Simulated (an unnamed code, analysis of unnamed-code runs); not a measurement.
# Charge state 0 of Li_i (8-fold void) in LiBr (Fm-3m), part 2 of 2

Aim: the structure, spin and electronic states of Li_i (8-fold void) in LiBr (Fm-3m) with charge 0. The model is a cell of 54 host atoms with 1 Li put in.

unnamed code; plane-wave PAW DFT, PBE; relaxation and single points of a defect supercell.

So far: The structure; Geometry, PBE.

### 3. Levels and charges at this geometry

Level of this step: plane-wave PAW DFT, PBE; single point of a neutral defect supercell on the structure relaxed with PBE (unnamed code).

The relaxed structure is kept and the sampling changed to a 2×2×2 shifted mesh. This run also reports how far each state near the gap is spread, and the spin density at the nuclei.

The sampling is now a 2×2×2 shifted mesh.

File q0_M1.point/input.yaml:

```yaml
crystal:
  checkpoint: "../q0_M1.relax_smeared.run"
  host: checkpoint
basis:
  ecutwfc: 420
  xc_grid: 2
hamiltonian:
  xc: pbe
kpoints:
  mp_grid: { grid: [2, 2, 2], shift: [0.5, 0.5, 0.5] }
magnetization:
  spin_polarized: true
  initial_magnetization: 1
  spin_locking: { lock_magnetization: hard }
scf:
  occupations: { method: fermi_dirac, width: 0.01 }
  max_iter: 100
output:
  forces: true
  eigenvalues: true
  charged_corrections:
    epsilon: 3.56
    static_epsilon: 12.63
    defect_position: [0.916667, 0.25, 0.25]
  eigenstates: { localisation: true }
  populations: true
  efg: {}
  band_densities: [{ bands: [v1, v1] }, { bands: [c1, c1] }]
  write_density: true
  write_potential: true
  volumetric_format: npy
checkpoint:
  read: "../q0_M1.relax_smeared.run"
  write: "../q0_M1.point.run"
  compress: false
  write_wavefunctions: false
  write_every: 100000
```

On the command line:

```sh
$ dft run input.yaml --threads 4 --pin off --max-ram 7536MiB --backend cpu --events-out ev --progress --plain --runs-dir out
```

Numbers of over 12 decimals in the logs are rounded to 6 here.

The program printed:

```text
[...]
crystal.checkpoint: the structure is that of <dir>, a `relax` run, at its step 6: its result, under pbe at a charge of 0 e; 55 atoms read, 0 with a starting moment; crystal.structure_sha256 for this input is
[...]
Crystal: 55 atoms, lattice volume = 1128.480 Å³
Basis set: ecut = 420 eV, 22123 PW (Γ), exchange–correlation on 160×160×160 points (8 copies of the dense FFT grid, shifted against one another)
Bands: 192, of which v1, the nominal top of the filled ones, is band 137 counted from 1 (136 counted from 0)
Symmetry: 1 space group operations
[...]
k-points: 4 of 8 (time reversal used)
[...]
Starting moments: Σ|m| = 1 μB on 55 of 55 sites; this step starts from the density that it was given
[...]
SCF iter   1: F=—  HF=-80958.106622 eV  |F-HF|=—  |Δ(HF+E_count)|=         —  Δρ=7.87e-4 (↑7.87e-4 ↓7.31e-4)  dr2=5.40e-2  dr2_m=2.81e-4  M=1.000 μB ∫|m|=1.013 μB  β_m=0.30  ethr=1.24e-5  ⟨swp⟩=10.4  Hψ=14674  notcnv=0  defer=105
eigensolver tolerance schedule calibrated: the retry pair's looser diagonalisation under-reported the residual by θ = 0.37 (0.16/decade); [...]
[...]
SCF iter   2: F=—  HF=-80958.097923 eV  |F-HF|=—  |Δ(HF+E_count)|=   8.70e-3  Δρ=5.12e-4 (↑5.12e-4 ↓4.75e-4)  dr2=2.37e-2  dr2_m=1.38e-4  M=1.000 μB ∫|m|=1.013 μB  β_m=0.58  ethr=8.15e-6  ⟨swp⟩=2.8  Hψ=2484  notcnv=0  defer=352
[...]
SCF iter   7: F=-80958.094166 eV  HF=-80958.094166 eV  |F-HF|=4.51e-10  |Δ(HF+E_count)|=   3.89e-8  Δρ=2.34e-7 (↑2.34e-7 ↓2.14e-7)  dr2=3.77e-9  dr2_m=6.51e-11  M=1.000 μB ∫|m|=1.013 μB  ethr=1.51e-11  ⟨swp⟩=8.4  Hψ=7729  notcnv=0
SCF 1 converged in 7 iterations: F = -80958.094166 eV  dr2 = 3.77e-9
[...]
SCF converged after 7 iterations
Stability checked in part: among states of this total moment the steps that led to this state did not find it unstable. No probe was made; neither looks for a lower state of another moment (fixed_total_moment; see scf.lower_state_search)
Magnetization: 1.0000 μB (137.0000 up, 136.0000 down)
Absolute magnetization: 1.0155 μB (∫|ρ↑−ρ↓|, with the PAW one-centre terms)
[...]
Per-site moments (μB) at R_I (Å): [(0.00836314, 1.126141), (0.00666552, 0.995818), (0.011328, 1.049766), [... 52 left out ...]
Free energy (F): -80958.094166 eV
[...]
Internal energy: -80958.089360 eV  (E = F + TS)
E sigma→0 (E₀):  -80958.091763 eV
Entropy (-TS):   -0.004806 eV (-0.087 meV/atom)
Fermi energy:    7.470604 (↑ 7.724165, ↓ 4.626896) eV
[...]
--- Forces (eV/Å), atoms counted from 1 ---
  atom   1  Li     0.01663873    -0.00245289    -0.00220931
  atom   2  Br    -0.04988259     0.04574844     0.04388363
  atom   3  Li     0.02347574    -0.02042415     0.02364629
  [... 3 atoms left out ...]
  atom   7  Li     0.02292078     0.02445744    -0.02295884
  [... 1 atom left out ...]
  atom   9  Li    -0.02378643    -0.02282928    -0.02252804
  [... 16 atoms left out ...]
  atom  26  Br     0.00594352    -0.02271839    -0.00077655
  [... 11 atoms left out ...]
  atom  38  Br    -0.04287113    -0.04434832    -0.04232641
  [... 1 atom left out ...]
  atom  40  Br     0.04652982     0.04796897    -0.05241584
  [... 3 atoms left out ...]
  atom  44  Br     0.04866893    -0.05223656     0.04436057
  atom  45  Li    -0.02215126     0.02106401     0.02390634
  [... 9 atoms left out ...]
  atom  55  Li     0.00583268     0.00704685     0.00688094
  max |Σ_I F_I| component: 2.64e-6 eV/Å
--- PAW observables at the nuclei: V_zz in 10²¹ V/m², potentials from the cell's mean, atoms counted from 1 ---
  [... 2 lines on atoms farther from the defect left out ...]
  atom   2  Br V_zz =    +4.648821   η = 0.0195   by run symmetry: allowed
            electrostatic potential = -4905.367712 V   contact ρ = 293241.031626 e/Å³   contact ρ_s (e/Å³): all electrons +3.538522, valence +3.521985
  atom   3  Li V_zz =    +0.072643   η = 0.0601   by run symmetry: allowed
[...]
atom   7  Li V_zz =    +0.073385   η = 0.0660   by run symmetry: allowed
[...]
atom   9  Li V_zz =    +0.055366   η = 0.0031   by run symmetry: allowed
[...]
atom  26  Br V_zz =    +2.341894   η = 0.6576   by run symmetry: allowed
[...]
atom  38  Br V_zz =    +4.788845   η = 0.0207   by run symmetry: allowed
[...]
atom  40  Br V_zz =    +4.645722   η = 0.0300   by run symmetry: allowed
[...]
atom  44  Br V_zz =    +4.652362   η = 0.0258   by run symmetry: allowed
[...]
atom  45  Li V_zz =    +0.072356   η = 0.0691   by run symmetry: allowed
[...]
atom  55  Li V_zz =    -0.006102   η = 0.1210   by run symmetry: allowed
[...]
--- Band table (eV; the first three rows and the last of 8) ---
[...]
[... further k-points left out ...]
--- Löwdin populations: 55 sites ---
  site symbol       q [e]    m [muB]
     0     Li      2.3924     0.0182
     1     Br      7.5445     0.0132
     2     Li      2.3904     0.0274
  [... 3 atoms left out ...]
     6     Li      2.3908     0.0279
  [... 1 atom left out ...]
     8     Li      2.3894     0.0276
  [... 16 atoms left out ...]
    25     Br      7.5557     0.0082
  [... 11 atoms left out ...]
    37     Br      7.5448     0.0135
  [... 1 atom left out ...]
    39     Br      7.5444     0.0132
  [... 3 atoms left out ...]
    43     Br      7.5445     0.0132
    44     Li      2.3903     0.0272
  [... 9 atoms left out ...]
    54     Li      2.4676     0.0666
  spilling = 0.007488 (of n_electrons = 273.000000)
--- Band densities, each state counted as filled ---
  window                                       electrons  max residual (eV)  cut levels
  bands: [v1, v1]                    1.000000 + 1.000000             2.8e-4           0
  bands: [c1, c1]                    1.000000 + 1.000000             1.6e-4           0
```

It took 40 s on 4 threads of AMD EPYC 9R45 (Zen 5), shared host; peak memory 4.4 GiB.

Under PBE at a 2×2×2 shifted mesh the largest force component on this structure is 0.05 eV/Å.

From eigenstates.tsv, first k-point; energies on the run's zero. The participation number counts the atoms that a state is spread over, of 55; bands count from 0.

| spin | band | energy (eV) | occupation | participation | largest share on | share |
| --- | --- | --- | --- | --- | --- | --- |
| down | 130 | 1.861 | 1.00 | 23.1 | Br10 | 0.10 |
| down | 131 | 1.874 | 1.00 | 26.7 | Br44 | 0.05 |
| down | 132 | 1.902 | 1.00 | 29.4 | Br20 | 0.07 |
| down | 133 | 1.903 | 1.00 | 29.3 | Br42 | 0.06 |
| down | 134 | 2.016 | 1.00 | 31.7 | Br42 | 0.05 |
| down | 135 | 2.016 | 1.00 | 31.7 | Br50 | 0.05 |
| down | 136 | 7.224 | 0.00 | 53.0 | Li7 | 0.03 |
| down | 137 | 7.737 | 0.00 | 52.8 | Li9 | 0.04 |
| down | 138 | 7.958 | 0.00 | 50.5 | Li9 | 0.03 |
| down | 139 | 8.070 | 0.00 | 42.4 | Br38 | 0.06 |
| down | 140 | 8.080 | 0.00 | 39.0 | Li3 | 0.07 |
| up | 132 | 1.897 | 1.00 | 29.5 | Br20 | 0.06 |
| up | 133 | 1.897 | 1.00 | 29.4 | Br42 | 0.06 |
| up | 134 | 2.010 | 1.00 | 31.8 | Br42 | 0.05 |
| up | 135 | 2.010 | 1.00 | 31.7 | Br50 | 0.05 |
| up | 136 | 7.152 | 1.00 | 51.9 | Li9 | 0.03 |
| up | 137 | 7.662 | 1.00 | 50.9 | Li9 | 0.05 |
| up | 138 | 7.887 | 0.00 | 49.8 | Li9 | 0.03 |
| up | 139 | 7.984 | 0.00 | 32.5 | Li7 | 0.08 |
| up | 140 | 7.991 | 0.00 | 26.4 | Li3 | 0.11 |
| up | 141 | 7.994 | 0.00 | 26.9 | Li45 | 0.11 |
| up | 142 | 8.140 | 0.00 | 46.1 | Li3 | 0.04 |

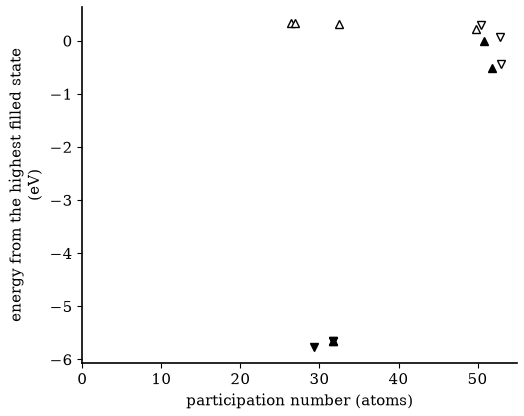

States next to the filling edge at the first k-point: energy against spread. Filled marks are occupied, open marks empty; triangles up and down are the spins.

Valence electrons by atom (Löwdin), nearest atoms first, with the excess over far atoms of the same element, which can also hold differences between inequivalent host sites (the log counts sites from 0):

| atom | distance from the centre (Å) | electrons | excess |
| --- | --- | --- | --- |
| Li55 | 0.01 | 2.468 | 0.080 |
| Br40 | 2.41 | 7.544 | -0.013 |
| Br44 | 2.41 | 7.544 | -0.013 |
| Br38 | 2.42 | 7.545 | -0.013 |
| Br2 | 2.42 | 7.545 | -0.013 |
| Li45 | 2.85 | 2.390 | 0.003 |
| Li3 | 2.86 | 2.390 | 0.003 |
| Li9 | 2.86 | 2.389 | 0.002 |

The atoms' spheres hold 0.35 of the 1 μB, none over 0.02 μB.

Contact couplings A = (2/3) μ0 ge μB gN μN ρs / (2S h), for each element's most abundant magnetic isotope:

| atom | isotope | distance from the centre (Å) | contact spin density (e/Å³) | A (MHz) |
| --- | --- | --- | --- | --- |
| Br38 | 79Br | 2.42 | 3.54 | 589.9 |
| Br44 | 79Br | 2.41 | 3.54 | 589.3 |
| Br2 | 79Br | 2.42 | 3.54 | 589.2 |
| Br40 | 79Br | 2.41 | 3.53 | 588.3 |
| Br50 | 79Br | 6.00 | 1.76 | 293.8 |
| Br20 | 79Br | 6.00 | 1.76 | 292.9 |
| Br42 | 79Br | 6.00 | 1.75 | 292.0 |
| Br8 | 79Br | 4.60 | 1.66 | 276.9 |
| Br46 | 79Br | 4.60 | 1.66 | 276.8 |
| Br4 | 79Br | 4.60 | 1.66 | 276.2 |

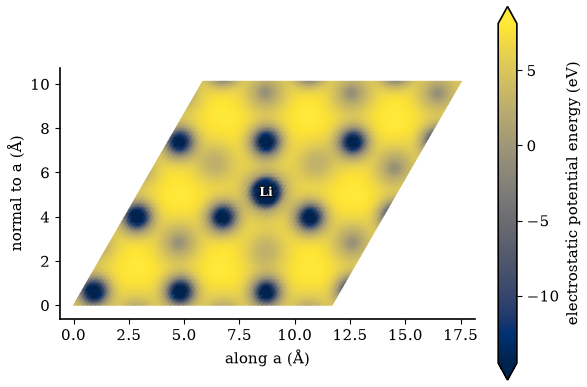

Electrostatic potential energy in the ac plane at fractional y = 0.250, through the centre, with atoms of Li within 0.45 Å of it. With pseudopotentials it is smooth inside the atoms' cores, unlike the true potential.

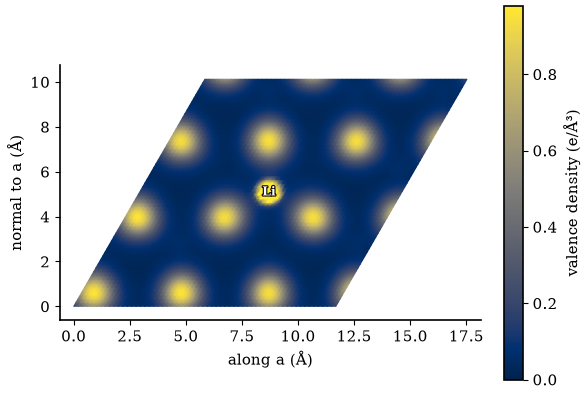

Valence density in the ac plane at fractional y = 0.250, through the centre, with atoms of Li within 0.45 Å of it. It is the smooth field of the valence electrons, not physical close to the nuclei.

From the caveats of place-levels on the PBE run of this state at a 2×2×2 shifted mesh, each cut to its opening words:

- charge 0 (1 μB): a band-filling correction moves a carrier to the host's band edge, which changes its energy by -0.424 eV
- charge 0 (1 μB): its displacements don't fall off away from the defect: farther atoms stand 0.027 Å off the host's places
- charge 0 (1 μB): its moments are held at its close (magnetization.spin_locking), by a field of 0.250 eV a Bohr magneton, and its energy and levels are of the state that this [...]

### 4. Summary of results

* charge: 0
* total moment: 1.00 μB, locked in the input
* energy gained in the first finished relaxation of this state as set up: 0.96 eV, from the start as set up
* largest displacement from the places given at the start: 0.47 Å
* neighbours of Li55: Br 2.41, Br 2.41, Br 2.41, Br 2.41, Li 2.85, Li 2.86, Li 2.86, Li 2.86 Å
* states at the filling edge: filled in part

At charge 0 the cell relaxes by 0.96 eV from its start (a figure that depends in part on that start) in its first finished relaxation; after the last one (PBE) atoms stand up to 0.47 Å from the places given at the start. place-levels (PBE) holds charge 0 at 1 μB, and puts (+1/0) at 4.93 eV (with band filling) above the valence top, with a gap of 4.91 eV. The energy fell by 0.965 eV from the randomly displaced start; against the sites as typed, Li7 ends farthest off, by 0.47 Å, once the mean shift is taken out. Under PBE at a 2×2×2 shifted mesh, some levels at the filling edge are filled in part, under a smearing of 0.01 eV. Under PBE at a 2×2×2 shifted mesh, the place-levels run that reads this state adds a band-filling term of -0.42 eV, which it does where it finds carriers beyond a band edge of the host. Under PBE the spin or a carrier reads as spread out; as far as it is, those hyperfine couplings shrink as the cell grows and aren't those of a centre alone. What this leaves open: PBE makes the gap too small and tends to spread out bound carriers.

[Logs are printed without paths, hosts, clocks, repeated set-up lines and the standing remarks that a program may print on its own settings, such as how far it seeks lower states.]

[Hosts, paths, dates, database ids (printed as entryN), source tags and the programs' standing remarks are cut or masked in the printed files.]

[A defect's name tells the site on which it was built; relaxed atoms can leave that site.]

[For some hosts the program warned that the k-mesh of the response run may be too coarse for force constants and the static dielectric constant; such warnings are not shown here.]
